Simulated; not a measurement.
System: Pt₂Cl₃ (sheet), 5 atoms in the cell.

```yaml
crystal:
  lattice:
    - [2.80865, -2.80865, 0.00000]
    - [2.80865, 2.80865, 0.00000]
    - [0.00000, 0.00000, 33.42111]
  atoms:
    - { symbol: Pt, position: [0.00000, 0.00000, 0.28433] }
    - { symbol: Pt, position: [0.50000, 0.50000, 0.28610] }
    - { symbol: Cl, position: [0.00000, 0.00000, 0.35015] }
    - { symbol: Cl, position: [0.50000, 0.50000, 0.35404] }
    - { symbol: Cl, position: [0.50000, 0.50000, 0.21860] }
```

DFT PBE, scalar-relativistic, plane waves, PAW, no spin polarisation, 10×10×1 k mesh, 420 eV cutoff, Gaussian smearing of 0.1 eV.

What does the calculation give for the electronic structure? The path is Γ–X–M–Γ.

A metal: 4 bands cross the Fermi level along this path. Bands cross the Fermi level on every line of the path. At M the nearest levels lie 1.32 eV below and 0.21 eV above the Fermi level.

The structure is an invented one, so it need not be a known or stable phase. The electron count is odd and the run has no spin polarisation, so a magnetic state may lie lower. Spin-orbit coupling is left out, which matters for Pt.

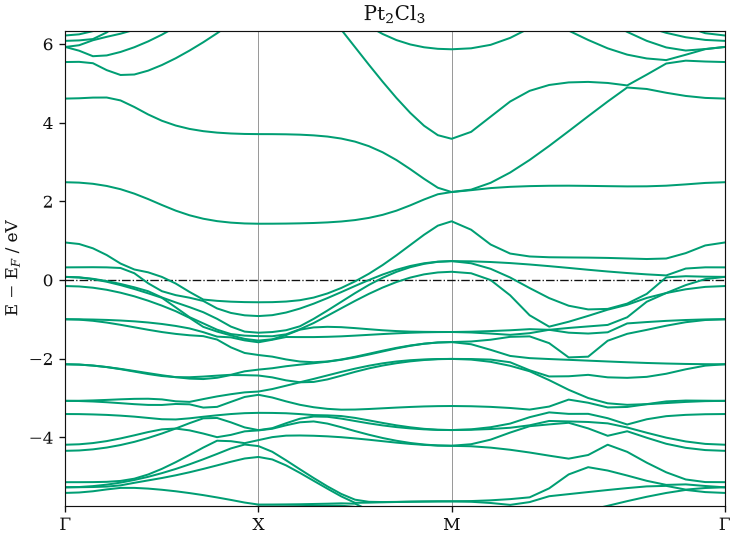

Band structure. Energies are counted from the Fermi level.

Cost: the PBE single point behind this (5 atoms in its input) took 6 min (wall time) on one thread of Intel Xeon at 2.5 GHz (Skylake/Cascade Lake), with a peak memory of 0.95 GiB. Launch command: `dft run input.yaml --threads 1 --pin off --max-ram 2560MiB --backend cpu --events-out ev --progress --plain --runs-dir out`. The host was shared with other jobs. The program was a development build.
